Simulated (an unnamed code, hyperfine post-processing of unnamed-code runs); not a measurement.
## Mg6MnO8: paramagnetic NMR shifts

How far does Mn shift the 25Mg and 17O resonances of Mg6MnO8 at 340 K?

Program: the unnamed code. Level of theory: DFT, PBEsol+U, plane-wave PAW, default files (PAW set soft_2), collinear spin, scalar-relativistic. Results are calculated unless marked as measured.

## (1) Set-up

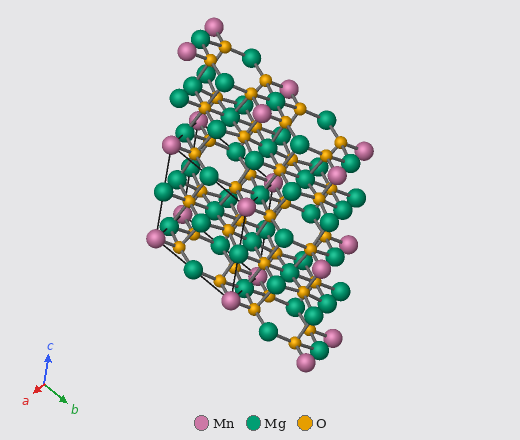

Start, viewed slightly off an axis; manganese pink, magnesium teal, oxygen orange. 1×2×2 cells are drawn. Some periodic images of atoms are drawn too.

The cell is a computed entry of the Materials Project; it need not be the form that is stable at ambient conditions. The atoms were relaxed beforehand at this level of theory at fixed cell, with all moments parallel.

## (2) All moments parallel

With all Mn moments parallel, the spin density at each nucleus is that of the fully magnetised paramagnet. A Hubbard U holds the open shell closer to the ion than the plain functional does, which changes how much spin reaches the ligands.

File input.yaml:

```yaml
crystal:
  lattice:
    - [-2.9550289725, 2.9550289725, 4.1782194912]
    - [2.9550289725, -2.9550289725, 4.1782194912]
    - [2.9550289725, 2.9550289725, -4.1782194912]
  atoms:
    - { symbol: Mn, position: [0.0, 0.0, 0.0], spin: 3.0 }
    - { symbol: Mg, position: [0.5, 0.0, 0.0] }
    - { symbol: Mg, position: [0.0, 0.5, 0.0] }
    - { symbol: Mg, position: [0.0, 0.0, 0.5] }
    - { symbol: Mg, position: [0.5, 0.0, 0.5] }
    - { symbol: Mg, position: [0.0, 0.5, 0.5] }
    - { symbol: Mg, position: [0.5, 0.5, 0.5] }
    - { symbol: O, position: [0.2292327031, 0.7707672969, 0.0] }
    - { symbol: O, position: [0.7707672969, 0.7707672969, 0.5415345939] }
    - { symbol: O, position: [0.2292327031, 0.2292327031, 0.4584654061] }
    - { symbol: O, position: [0.7707393137, 0.7707393137, 0.0] }
    - { symbol: O, position: [0.2292606863, 0.2292606863, 0.0] }
    - { symbol: O, position: [0.7707672969, 0.2292327031, 0.0] }
    - { symbol: O, position: [0.75, 0.25, 0.5] }
    - { symbol: O, position: [0.25, 0.75, 0.5] }
magnetization:
  spin_polarized: true
kpoints:
  mp_grid: { grid: [5, 5, 5] }
scf:
  lower_state_search: "off"
  occupations: { method: fermi_dirac, width: 0.02 }
hamiltonian:
  xc: pbesol
  hubbard: [{ species: Mn, l: d, u_eff: 3.9 }]
output:
  efg:
    contact_densities: true
    quadrupole_moments_barn: { Mn: 0.33, Mg: 0.1994, O: -0.02558 }
  forces: false
  write_density: true
  write_potential: true
  elf: true
  volumetric_format: npy
```

Command:

```
$ dft run input.yaml --threads 4 --pin off --max-ram 8192MiB --backend cpu --events-out ev --progress --plain --runs-dir out
```

Numbers of over 12 decimals in the logs are rounded to 6 here.

The log of the run:

```text
[a pick of lines, long numbers rounded; other set-up, energy and force rows are left out]
Functional definition: PBEsol
Crystal: 15 atoms, lattice volume = 145.940 Å³
Basis set: ecut = 420 eV, 2821 PW (Γ)
Symmetry: 16 space group operations
Magnetic group: BNS 139.531 (UNI 1191), of the structure as read, at distance tolerance 5.3e-5 Å
k-points: 18 of 125
Functional: x = pbesol(κ = 0.804, μ = 0.123457), c = pbesol(β = 0.046)
SCF iter   1: F=—  HF=-19845.398355 eV  |F-HF|=—  |Δ(HF+E_count)|=         —  Δρ=7.41e-2 (↑7.41e-2 ↓4.66e-2)  dr2=1.98e1  dr2_m=5.69e-1  M=3.000 μB ∫|m|=3.762 μB  β_m=0.30  ethr=3.10e-3  ⟨swp⟩=6.5  Hψ=10741  notcnv=0  defer=11
preconditioner: auto → Resta (q_TF=auto, 2.652 Å⁻¹)  ε∞=4.0  [insulator: Δε(μ)=1.059 eV  Ē_g=14.408 eV  σ=0.020 eV  W_gap=1.00  n_scr=58 (ndim 8)  ℏωp=25.2 eV  f_vac=0.014  D(μ)=0.00/eV (n_scr^D=0)  ε∞_Penn≈4.0]
SCF iter   2: F=—  HF=-19843.542912 eV  |F-HF|=—  |Δ(HF+E_count)|=    1.86e0  Δρ=3.59e-2 (↑2.88e-2 ↓3.59e-2)  dr2=3.34e0  dr2_m=3.12e-1  M=3.000 μB ∫|m|=3.728 μB  β_m=0.30  ethr=3.10e-3  ⟨swp⟩=3.1  Hψ=5823  notcnv=0  defer=388
SCF iter   3: F=—  HF=-19843.517784 eV  |F-HF|=—  |Δ(HF+E_count)|=   2.51e-2  Δρ=2.19e-2 (↑2.19e-2 ↓2.11e-2)  dr2=1.33e0  dr2_m=2.03e-1  M=3.000 μB ∫|m|=3.772 μB  β_m=0.47  ethr=2.72e-3  ⟨swp⟩=2.5  Hψ=3549  notcnv=0  defer=386
SCF iter   4: F=—  HF=-19843.742188 eV  |F-HF|=—  |Δ(HF+E_count)|=   2.24e-1  Δρ=1.29e-2 (↑1.20e-2 ↓1.29e-2)  dr2=7.63e-1  dr2_m=1.78e-2  M=3.000 μB ∫|m|=3.695 μB  β_m=0.47  ethr=1.08e-3  ⟨swp⟩=3.1  Hψ=4514  notcnv=0  defer=386
SCF iter   5: F=—  HF=-19843.731070 eV  |F-HF|=—  |Δ(HF+E_count)|=   1.11e-2  Δρ=3.09e-3 (↑3.09e-3 ↓2.54e-3)  dr2=4.26e-2  dr2_m=3.82e-3  M=3.000 μB ∫|m|=3.679 μB  β_m=0.74  ethr=6.20e-4  ⟨swp⟩=3.0  Hψ=5182  notcnv=0  defer=394
SCF iter   6: F=—  HF=-19843.730690 eV  |F-HF|=—  |Δ(HF+E_count)|=   3.81e-4  Δρ=1.30e-3 (↑7.82e-4 ↓1.30e-3)  dr2=5.23e-3  dr2_m=7.80e-4  M=3.000 μB ∫|m|=3.633 μB  β_m=0.87  ethr=3.46e-5  ⟨swp⟩=2.4  Hψ=3670  notcnv=0  defer=396
SCF iter   7: F=—  HF=-19843.732796 eV  |F-HF|=—  |Δ(HF+E_count)|=   2.11e-3  Δρ=7.34e-4 (↑6.45e-4 ↓7.34e-4)  dr2=2.38e-3  dr2_m=2.70e-5  M=3.000 μB ∫|m|=3.613 μB  β_m=0.77  ethr=4.25e-6  ⟨swp⟩=2.1  Hψ=3794  notcnv=0  defer=396
SCF iter   8: F=—  HF=-19843.732594 eV  |F-HF|=—  |Δ(HF+E_count)|=   2.02e-4  Δρ=2.21e-4 (↑2.21e-4 ↓1.69e-4)  dr2=1.72e-4  dr2_m=6.60e-6  M=3.000 μB ∫|m|=3.607 μB  β_m=0.76  ethr=1.93e-6  ⟨swp⟩=2.0  Hψ=3725  notcnv=0  defer=396
SCF iter   9: F=—  HF=-19843.732701 eV  |F-HF|=—  |Δ(HF+E_count)|=   1.07e-4  Δρ=1.62e-4 (↑1.62e-4 ↓8.92e-5)  dr2=8.30e-5  dr2_m=2.40e-6  M=3.000 μB ∫|m|=3.604 μB  β_m=0.88  ethr=1.40e-7  ⟨swp⟩=2.0  Hψ=3668  notcnv=0  defer=396
SCF iter  10: F=—  HF=-19843.732730 eV  |F-HF|=—  |Δ(HF+E_count)|=   2.90e-5  Δρ=3.99e-5 (↑3.99e-5 ↓3.43e-5)  dr2=5.70e-6  dr2_m=3.36e-8  M=3.000 μB ∫|m|=3.603 μB  β_m=0.75  ethr=6.74e-8  ⟨swp⟩=2.0  Hψ=4477  notcnv=0  defer=396
SCF iter  11: F=—  HF=-19843.732731 eV  |F-HF|=—  |Δ(HF+E_count)|=   1.27e-6  Δρ=1.76e-5 (↑1.76e-5 ↓1.75e-5)  dr2=1.69e-6  dr2_m=3.80e-9  M=3.000 μB ∫|m|=3.603 μB  β_m=0.88  ethr=4.64e-9  ⟨swp⟩=2.1  Hψ=3607  notcnv=0  defer=396
SCF iter  12: F=-19843.732732 eV  HF=-19843.732732 eV  |F-HF|=5.62e-8  |Δ(HF+E_count)|=   3.34e-7  Δρ=4.43e-6 (↑4.43e-6 ↓3.80e-6)  dr2=8.44e-8  dr2_m=5.37e-10  M=3.000 μB ∫|m|=3.603 μB  ethr=8.13e-11  ⟨swp⟩=10.1  Hψ=12222  notcnv=0
SCF 1 converged in 12 iterations: F = -19843.732732 eV  dr2 = 8.44e-8
SCF converged after 12 iterations
Magnetization: 3.0000 μB (63.0000 up, 60.0000 down)
Absolute magnetization: 3.6251 μB (∫|ρ↑−ρ↓|, with the PAW one-centre terms)
Per-site moments (μB) at R_I (Å): [(2.685069, 0.790269), (0.00239738, 0.861927), (0.00239738, 0.861927), (0.00239738, 0.861927), (0.00239378, 0.861758), (0.00239378, 0.861758), (0.00239738, 0.861927), (-0.022546, 0.790328), (-0.022546, 0.790328), (-0.022546, 0.790328), (-0.022504, 0.790269), (-0.022504, 0.790269), (-0.022546, 0.790328), (0.00497224, 0.861758), (0.00497224, 0.861758)]
Free energy (F): -19843.732732 eV
Fermi energy:    8.935063 eV
--- PAW observables at the nuclei: V_zz in 10²¹ V/m², potentials from the cell's mean, atoms counted from 1 ---
  atom   1  Mn V_zz =    -0.010499   η = 0.0000   by run symmetry: allowed   C_q = -0.0838 MHz
            electrostatic potential = -3026.149130 V   contact ρ = 87598.526852 e/Å³   contact ρ_s (e/Å³): all electrons -2.519440, valence +4.333768
  atom   2  Mg V_zz =    +0.579127   η = 0.3525   by run symmetry: allowed   C_q = +2.7922 MHz
            electrostatic potential = -1104.254160 V   contact ρ = 7762.046285 e/Å³   contact ρ_s (e/Å³): all electrons +0.146493, valence +0.143705
  atom   3  Mg V_zz =    +0.579127   η = 0.3525   by run symmetry: allowed   C_q = +2.7922 MHz
            electrostatic potential = -1104.254160 V   contact ρ = 7762.046285 e/Å³   contact ρ_s (e/Å³): all electrons +0.146493, valence +0.143705
  atom   4  Mg V_zz =    +0.579127   η = 0.3525   by run symmetry: allowed   C_q = +2.7922 MHz
            electrostatic potential = -1104.254160 V   contact ρ = 7762.046285 e/Å³   contact ρ_s (e/Å³): all electrons +0.146493, valence +0.143705
  atom   5  Mg V_zz =    +0.583259   η = 0.3306   by run symmetry: allowed   C_q = +2.8122 MHz
            electrostatic potential = -1104.253900 V   contact ρ = 7762.046375 e/Å³   contact ρ_s (e/Å³): all electrons +0.146375, valence +0.143588
  atom   6  Mg V_zz =    +0.583259   η = 0.3306   by run symmetry: allowed   C_q = +2.8122 MHz
            electrostatic potential = -1104.253900 V   contact ρ = 7762.046375 e/Å³   contact ρ_s (e/Å³): all electrons +0.146375, valence +0.143588
  atom   7  Mg V_zz =    +0.579127   η = 0.3525   by run symmetry: allowed   C_q = +2.7922 MHz
            electrostatic potential = -1104.254160 V   contact ρ = 7762.046285 e/Å³   contact ρ_s (e/Å³): all electrons +0.146493, valence +0.143705
  atom   8  O  V_zz =    +5.281658   η = 0.0005   by run symmetry: allowed   C_q = -3.2668 MHz
            electrostatic potential = -623.238577 V   contact ρ = 2142.440296 e/Å³   contact ρ_s (e/Å³): all electrons +0.012823, valence -0.030253
  atom   9  O  V_zz =    +5.281658   η = 0.0005   by run symmetry: allowed   C_q = -3.2668 MHz
            electrostatic potential = -623.238577 V   contact ρ = 2142.440296 e/Å³   contact ρ_s (e/Å³): all electrons +0.012823, valence -0.030253
  atom  10  O  V_zz =    +5.281658   η = 0.0005   by run symmetry: allowed   C_q = -3.2668 MHz
            electrostatic potential = -623.238577 V   contact ρ = 2142.440296 e/Å³   contact ρ_s (e/Å³): all electrons +0.012823, valence -0.030253
  atom  11  O  V_zz =    +5.279742   η = 0.0000   by run symmetry: allowed   C_q = -3.2656 MHz
            electrostatic potential = -623.238856 V   contact ρ = 2142.441528 e/Å³   contact ρ_s (e/Å³): all electrons +0.012849, valence -0.030151
  atom  12  O  V_zz =    +5.279742   η = 0.0000   by run symmetry: allowed   C_q = -3.2656 MHz
            electrostatic potential = -623.238856 V   contact ρ = 2142.441528 e/Å³   contact ρ_s (e/Å³): all electrons +0.012849, valence -0.030151
  atom  13  O  V_zz =    +5.281658   η = 0.0005   by run symmetry: allowed   C_q = -3.2668 MHz
            electrostatic potential = -623.238577 V   contact ρ = 2142.440296 e/Å³   contact ρ_s (e/Å³): all electrons +0.012823, valence -0.030253
  atom  14  O  V_zz =    -0.001829   η = 0.0000   by run symmetry: allowed   C_q = +0.0011 MHz
            electrostatic potential = -623.439637 V   contact ρ = 2141.216640 e/Å³   contact ρ_s (e/Å³): all electrons +0.070210, valence +0.077154
  atom  15  O  V_zz =    -0.001829   η = 0.0000   by run symmetry: allowed   C_q = +0.0011 MHz
            electrostatic potential = -623.439637 V   contact ρ = 2141.216640 e/Å³   contact ρ_s (e/Å³): all electrons +0.070210, valence +0.077154
--- Band table (eV; the first three rows and the last of 36) ---
  k-point 0 ↑: bands = ["-72.8692", "-64.1517", "-64.1457", "-64.1454", "-64.1454", "-64.1419", "-64.1417", "-41.6886", "-41.6886", "-41.6885", "-31.1670", "-31.1348", "-31.1348", "-31.1348", "-31.1320", "-31.1320", "-31.1319", "-31.0969", "-31.0969", "-31.0967", "-31.0787", "-31.0786", "-31.0766", "-31.0766", "-31.0766", "-31.0743", "-31.0743", "-31.0742", "-9.8521", "-8.3437", "-8.3437", "-8.3431", "-8.2977", "-8.2 [...]
  k-point 1 ↑: bands = ["-72.8692", "-64.1509", "-64.1456", "-64.1455", "-64.1453", "-64.1426", "-64.1418", "-41.6886", "-41.6886", "-41.6885", "-31.1594", "-31.1323", "-31.1317", "-31.1317", "-31.1300", "-31.1262", "-31.1261", "-31.0978", "-31.0977", "-31.0976", "-31.0855", "-31.0831", "-31.0795", "-31.0795", "-31.0788", "-31.0787", "-31.0787", "-31.0744", "-9.7181", "-8.4733", "-8.3741", "-8.3735", "-8.3498", "-8.3 [...]
  k-point 2 ↑: bands = ["-72.8692", "-64.1490", "-64.1455", "-64.1453", "-64.1450", "-64.1445", "-64.1418", "-41.6886", "-41.6886", "-41.6885", "-31.1424", "-31.1325", "-31.1256", "-31.1256", "-31.1171", "-31.1114", "-31.1113", "-31.1014", "-31.1003", "-31.1002", "-31.0992", "-31.0989", "-31.0934", "-31.0933", "-31.0823", "-31.0822", "-31.0788", "-31.0744", "-9.3938", "-8.7863", "-8.4225", "-8.4219", "-8.4214", "-8.3 [...]
  k-point 17 ↓: bands = ["-69.4525", "-64.1462", "-64.1448", "-64.1434", "-64.1429", "-64.1419", "-64.1402", "-38.3544", "-38.3543", "-38.3542", "-31.1348", "-31.1279", "-31.1262", "-31.1174", "-31.1116", "-31.1108", "-31.1069", "-31.1052", "-31.1027", "-31.0997", "-31.0979", "-31.0924", "-31.0921", "-31.0890", "-31.0823", "-31.0799", "-31.0784", "-31.0737", "-9.2846", "-8.8387", "-8.6394", "-8.4313", "-8.3699", "-8. [...]
Occupation matrices written to <dir>
```

Wall time 12 s (4 threads of Arm Neoverse V1, shared host); peak memory 0.81 GiB.

The cell holds 3.00 μB on 1 Mn, so S = 1.50. The contact field is B = (2μ₀/3) μB ρ_s, 7.769 T for 1 e/Å³, and A_iso = γB/(2πS) sums over all ions. The valence part leaves out the polarisation of the shells that the files keep in the core (H has none; for Li and Na most or all inner electrons count as valence):

```tsv
site	atom	atoms in cell	links to Mn	field (T)	valence part (T)	A_iso (MHz)
Mg	2	6	2 Mn through links of 95° (4)	1.14	1.12	-1.98
O(1)	8	6	bonded to 1 Mn at 1.92 Å	0.0996	-0.235	-0.384
O(2)	14	2	no Mn within 3.2 Å	0.545	0.599	-2.10
```

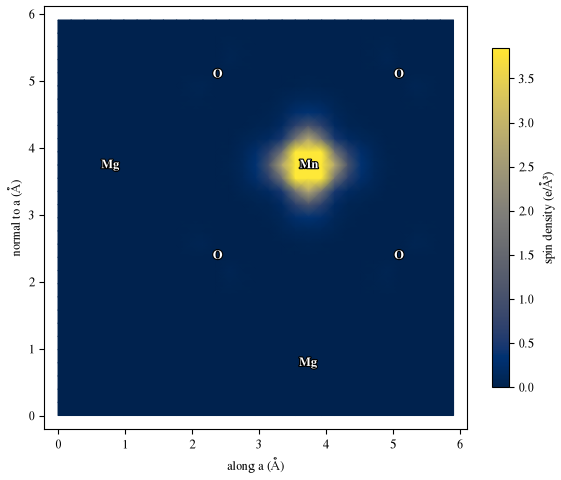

Spin density in the ab plane at fractional z = 0.000, with atoms of Mn and Mg and O within 0.2 Å of it. The map starts off the cell's origin, so that atoms lie inside it.

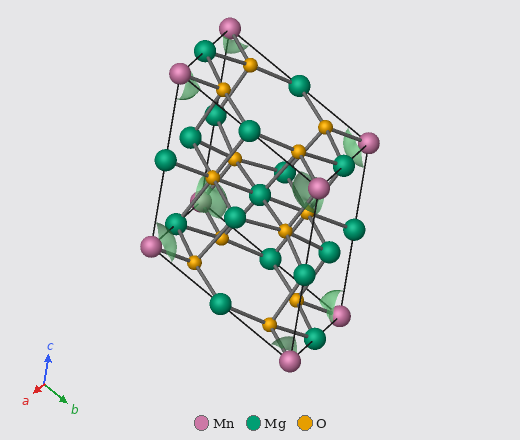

Surface of spin density = 0.26 e/Å³, which holds about 70 % of the integral of its size.

No flip was run. Θ = 0 is used.

## (3) Other levels of theory

Spin transfer to the ligands hangs on how far the functional delocalises the open shell, so other levels show how much the fields depend on it.

Contact fields (T) with all moments parallel; times on 4 threads of Arm Neoverse V1, shared host. Each level takes the cutoff that its files ask for.

```tsv
level	moment (μB)	time	Mg	O(1)	O(2)
PBEsol +U Mn 3.9 eV	3.00	12 s	1.14	0.0996	0.545
LDA +U Mn 3 eV	3.00	11 s	1.26	0.0170	0.586
r2SCAN +U Mn 2.5 eV	3.00	27 s	0.982	0.327	0.468
```

## (4) From fields to shifts

The shift is δ = B · g μB (S + 1) / (3 k_B (T − Θ)) with g = 2; at 340 K and Θ = 0 K one tesla gives 3293 ppm. The anisotropy is a sum over point dipoles on the Mn ions, scaled alike; on atoms bound to Mn, spin in their own p shell adds an anisotropy that this leaves out.

```tsv
site	nucleus	δ_iso (ppm)	reduced anisotropy (ppm)	asymmetry
Mg	25Mg	3750	1180	0.08
O(1)	17O	328	2510	0.00
O(2)	17O	1800	-0.1	0.00
```

The reduced anisotropy is δ_zz − δ_iso, with zz the principal value farthest from δ_iso. The Weiss constant adds its own doubt: exchange couplings from semilocal functionals with a U can miss even their sign, and a Θ lower by 100 K would lower every shift by 23 %.

17O MAS at 11.7 T (67.6 MHz), 62.5 kHz, 340 K; contact and dipolar shift alone, no orbital or quadrupolar part; lines under 1.5 % of the strongest are left out. Lines of the NMR spectrum (strongest = 100):

```tsv
position (ppm)	label	intensity
-2447.3	O(1) -3	1.8
-1522.2	O(1) -2	14
-597.1	O(1) -1	94
328.0	O(1) centre	100
1253.2	O(1) +1	38
1796.1	O(2) centre	95
2178.3	O(1) +2	32
3103.4	O(1) +3	6.3
4028.5	O(1) +4	1.6
```

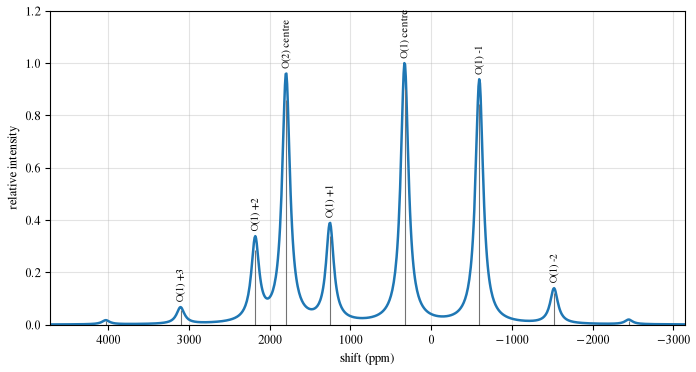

The NMR spectrum, broadened with Lorentzians of width 116 ppm; bars mark the lines.

## (5) Outcome

```json
{
  "spin of Mn": "1.50",
  "25Mg contact shift at 340 K, Θ = 0 K": "3750 ppm",
  "17O contact shift at 340 K, Θ = 0 K": "328, 1800 ppm"
}
```

What this shows: At 340 K the Mn moments shift 25Mg on Mg by 3750 ppm, 17O on O(1) by 328 ppm and 17O on O(2) by 1800 ppm, scaled with a pure Curie law. No Weiss constant was computed, so the shifts are given for a pure Curie law; each 30 K of Θ would move them by about 9 %. Over the levels shown that keep the moment, the field at Mg runs from 0.982 T (r2SCAN +U Mn 2.5 eV) to 1.26 T (LDA +U Mn 3 eV). 2 further runs of this session (trial settings, or flips that did not finish) are not shown. All this holds only well above the ordering temperature and the strongest exchange, neither of which is computed. The orbital (chemical) shift and the pseudocontact shift from g anisotropy are not included. For anions bound to the magnetic ion the point-dipole anisotropy lacks the spin in their own p orbitals, and their lines are broad and relax fast. On O(1) total and valence fields differ by over a quarter of the total (by up to 3.4 times the total); that core part hangs on the functional and on the program's treatment of the cores, and where it exceeds the total neither size nor sign of the shift is settled. The dipole sum is for a spherical crystallite; bulk susceptibility, which broadens real lines, and quadrupolar couplings are left out.

[Logs are printed without paths, hosts, clocks, repeated set-up lines and the standing remarks that a program may print on its own settings, such as how far it seeks lower states.]

[Hosts, paths, dates, database ids (printed as entryN), source tags and the programs' standing remarks are cut or masked in the printed files.]
